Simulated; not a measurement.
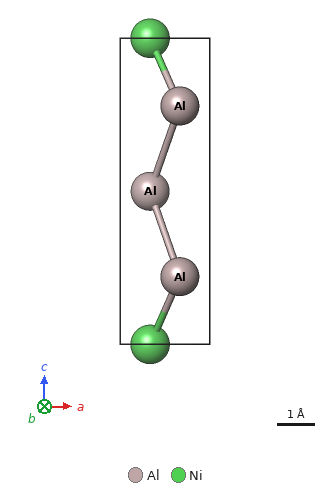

The structure (ball-and-stick view of the cell of the calculation, along the b axis).

**Al₃Ni: single-point calculation**

System: Al₃Ni (P-6m2, 4 atoms in the cell).
Method: DFT, PBE, plane waves, PAW, no spin polarisation.

The structure was made by a generator, so it may or may not be a known phase.

## The input
```yaml
crystal:
  lattice:
    - [2.8294742581, 0.0, 0.0]
    - [-1.414737129, 2.4503965869, 0.0]
    - [0.0, 0.0, 8.4030772242]
  atoms:
    - { symbol: Al, position: [0.3333333333, 0.6666666667, 0.5] }
    - { symbol: Al, position: [0.6666666667, 0.3333333333, 0.2212196678] }
    - { symbol: Al, position: [0.6666666667, 0.3333333333, 0.7787803322] }
    - { symbol: Ni, position: [0.3333333333, 0.6666666667, 0.0] }
basis:
  ecutwfc: 420
  precision: f64
  ecutrho_ratio: 8
kpoints:
  mp_grid: { grid: [18, 18, 6] }
hamiltonian:
  xc: pbe
scf:
  occupations: { method: gaussian, width: 0.1 }
  eigensolver: { kind: davidson }
  mixing: { preconditioner: kerker_dos }
output:
  forces: true
  eigenvalues: true
  stress: true
```

Launched with:
```bash
dft run input.yaml --threads 1 --pin off --max-ram 2560MiB --backend cpu --events-out ev --progress --plain --runs-dir out
```

## What the program printed
```
Engine: dft, aarch64-unknown-linux-gnu
Pseudopotentials: kind: paw
Pseudopotential: Al, paw, valence charge 3, recommended cutoff 420 eV (normal), Al.paw
Pseudopotential: Ni, paw, valence charge 18, recommended cutoff 420 eV (normal), Ni.paw
Functional definition: PBE
  parameter kappa = 0.804
  parameter beta = 0.06672455060314922
  exchange = pbe_x(kappa = kappa, mu = beta*pi^2/3)
  correlation = pbe_c(beta = beta)
Crystal: 4 atoms, lattice volume = 58.261 Å³
Basis set: ecut = 420 eV, 1145 PW (Γ), exchange–correlation on 54×54×160 points (8 copies of the dense FFT grid, shifted against one another)
Bands: 18, of which v1, the nominal top of the filled ones, is band 14 counted from 1 (13 counted from 0)
Symmetry: 12 space group operations
Space group: P-6m2 (ITA 187), of the structure as read, at distance tolerance 3.9e-5 Å
k-points: 148 of 1944 (time reversal used)
Non-local potential: Al, projectors of the file, l = 0: 2, l = 1: 2, l = 2: 1
Non-local potential: Ni, projectors of the file, l = 0: 3, l = 1: 2, l = 2: 3, l = 3: 1
PAW form: soft (Blöchl's): semilocal exchange-correlation on the pseudo side does not see the compensation charge
PAW one-centre angular grid: Al, 110 points (default); XC on 64 Gauss nodes
PAW one-centre angular grid: Ni, 590 points (default); XC on 64 Gauss nodes
Initial density: superposition of atomic densities (neutral atoms: chi_scale 0, normalization atom), corrected by the library's trained network
Initial wavefunctions: pseudopotential atomic-orbital guess
Functional: x = pbe(κ = 0.804, μ = 0.2195149727645171), c = pbe(β = 0.06672455060314922)
SCF iter   1: F=—  HF=-7452.984509 eV  |F-HF|=—  |Δ(HF+E_count)|=         —  Δρ=3.59e-3  dr2=7.20e-3  ethr=1.77e-3  ⟨swp⟩=9.9  Hψ=14669  notcnv=0
SCF iter   2: F=—  HF=-7452.986211 eV  |F-HF|=—  |Δ(HF+E_count)|=   1.70e-3  Δρ=4.99e-3  dr2=1.51e-2  ethr=2.67e-5  ⟨swp⟩=4.1  Hψ=7345  notcnv=0  defer=14
SCF iter   3: F=—  HF=-7452.985421 eV  |F-HF|=—  |Δ(HF+E_count)|=   7.90e-4  Δρ=2.01e-3  dr2=2.15e-3  ethr=2.67e-5  ⟨swp⟩=3.1  Hψ=5561  notcnv=0  defer=3
SCF iter   4: F=—  HF=-7452.985241 eV  |F-HF|=—  |Δ(HF+E_count)|=   1.81e-4  Δρ=1.53e-3  dr2=1.40e-3  ethr=7.95e-6  ⟨swp⟩=3.1  Hψ=5463  notcnv=0  defer=3
SCF iter   5: F=—  HF=-7452.985143 eV  |F-HF|=—  |Δ(HF+E_count)|=   9.76e-5  Δρ=5.99e-4  dr2=2.32e-4  ethr=5.19e-6  ⟨swp⟩=2.0  Hψ=4708  notcnv=0  defer=3
iter 6 solved again at ethr=1.17e-8 eV; its pass at ethr=8.59e-7 eV (dr2=3.16e-6 eV) is discarded
SCF iter   6: F=—  HF=-7452.985134 eV  |F-HF|=—  |Δ(HF+E_count)|=   9.67e-6  Δρ=5.94e-5  dr2=1.80e-6  ethr=1.17e-8  ⟨swp⟩=4.7  Hψ=12695  notcnv=0  defer=1
eigensolver tolerance schedule: the retry pair's looser diagonalisation over-reported the residual by 0.76 of it (diagonalisation noise at 0.78 of the residual, at the tolerance the schedule requests for it); recorded, not acted on — ethr = c·dr2/N_el stays at c = 1.0e-1
SCF iter   7: F=—  HF=-7452.985136 eV  |F-HF|=—  |Δ(HF+E_count)|=   1.95e-6  Δρ=5.70e-5  dr2=2.10e-6  ethr=6.65e-9  ⟨swp⟩=3.2  Hψ=5459  notcnv=0  defer=1
SCF iter   8: F=—  HF=-7452.985135 eV  |F-HF|=—  |Δ(HF+E_count)|=   2.55e-7  Δρ=1.41e-5  dr2=1.77e-7  ethr=6.65e-9  ⟨swp⟩=2.0  Hψ=4704  notcnv=0  defer=1
SCF iter   9: F=-7452.985135 eV  HF=-7452.985135 eV  |F-HF|=4.13e-8  |Δ(HF+E_count)|=   4.52e-8  Δρ=8.27e-6  dr2=4.39e-8  ethr=6.57e-10  ⟨swp⟩=3.3  Hψ=5662  notcnv=0  defer=1
the search or the solves at the SCF's close seem to have found levels that the self-consistency loop had missed (the run counts 5). By its estimate they hold under 1e-12 electrons; where the run keeps them, the occupations were computed again with them
SCF 1 converged in 9 iterations: F = -7452.985135 eV  dr2 = 4.39e-8
  Residual-converged pass: ⟨swp⟩=3.1  Hψ=6312  notcnv=0  max |occ|·‖R‖ = 6.7e-6 eV (tolerance 6.7e-6 eV)  dr2=4.48e-8  dr2_onsite=6.26e-9  max |Δocc| = 2.5e-9
  greatest PAW one-centre occupation: 1.001 electrons in one spin orbital (limit 2), on the Ni atom at site 3 (counted from 0), in its partial waves of l = 1
SCF converged after 9 iterations
Free energy (F): -7452.985135 eV
Harris-Foulkes:  -7452.985135 eV  (|F-HF|=4.13e-8)
Internal energy: -7452.974649 eV  (E = F + TS)
E sigma→0 (E₀):  -7452.979892 eV
Entropy (-TS):   -0.010486 eV (-2.622 meV/atom)
Fermi energy:    10.193455 eV
--- Per-component energies (eV) ---
  E_band       = -378.851835
  E_kinetic    = 354.945873
  E_local      = -7257.903206  (includes V_loc(G=0)·N_el)
  E_nonlocal   = 669.656009
  E_hartree    = 3297.675249
  E_xc         = -204.817721
  E_vxc        = -197.267296  (∫ρ·V_xc dr)
  E_paw        = -3035.748404  (= ΣΔE_a)
  E_vpaw       = -543.614932  (= ΣTr[D̂ρ^β])
  E_aug_tail   = 0.000071  (compensation charges beyond the density's cutoff)
  E_ewald      = -1276.782522
  E_smearing   = -0.010486  (= −TS)
  E_closure    = 0.000000  (closes the sum)
  Σ components = -7452.985135   (vs F -7452.985135, Δ=0.00e0)
--- Forces (eV/Å), atoms counted from 1 ---
  atom   1  Al     0.00000000    -0.00000000     0.00000000
  atom   2  Al     0.00000000    -0.00000000    -0.00446947
  atom   3  Al     0.00000000    -0.00000000     0.00446947
  atom   4  Ni    -0.00000000     0.00000000     0.00000000
  max |Σ_I F_I| component: 5.09e-17 eV/Å
--- Stress (GPa, compression-positive) ---
       -0.020976       0.000000       0.000000
        0.000000      -0.020976       0.000000
        0.000000       0.000000      -0.037351
  P = ⅓ Tr σ = -0.0264 GPa (-0.264 kbar)
--- Band table (eV; the first three rows and the last of 148) ---
  k-point 0: bands = ["-93.0384", "-53.6487", "-53.3287", "-53.3287", "-0.9024", "0.9417", "1.6355", "6.4924", "6.9899", "8.3253", "8.3253", "8.6057", "8.6057", "9.4786", "16.9616", "18.4287", "21.3206", "21.3206"]
  k-point 1: bands = ["-93.0384", "-53.6487", "-53.3287", "-53.3287", "-0.8494", "0.5813", "2.1026", "5.8429", "7.2818", "8.3253", "8.3253", "8.6057", "8.6057", "9.9083", "15.8646", "19.5577", "21.3649", "21.3649"]
  k-point 2: bands = ["-93.0384", "-53.6488", "-53.3287", "-53.3287", "-0.7017", "0.1253", "2.8759", "4.8896", "7.4408", "8.3253", "8.3253", "8.6057", "8.6057", "10.8807", "14.4048", "21.0657", "21.4717", "21.4717"]
  k-point 147: bands = ["-93.0344", "-53.6435", "-53.3567", "-53.3562", "6.5690", "6.6619", "6.6815", "6.7233", "7.1503", "7.2987", "7.7043", "8.2092", "9.4743", "9.6841", "10.0139", "11.5939", "12.2074", "12.4522"]
```

## Key numbers

| quantity | value |
| --- | --- |
| outcome | converged |
| space group (tolerance 0.01 Å) | P-6m2 (187) |
| electrons treated | 27 |
| free energy | −7452.9851 eV |
| Fermi energy | 10.193 eV |
| gap on the k-point mesh | none (metallic) |
| pressure | −0.03 GPa |
| largest force (length of the vector) | 0.004 eV/Å |
| hardware | 1 thread of Arm Neoverse V2, 24 GiB of memory available, shared host |
| wall time | 24 s |
| peak memory | 0.4 GiB |

## Remarks

Settings chosen away from the usual ones: scf.eigensolver.kind set to davidson; basis.precision set to f64; basis.ecutrho_ratio set to 8; scf.mixing.preconditioner set to kerker_dos. The run has no spin polarisation, so a magnetic state may lie lower.
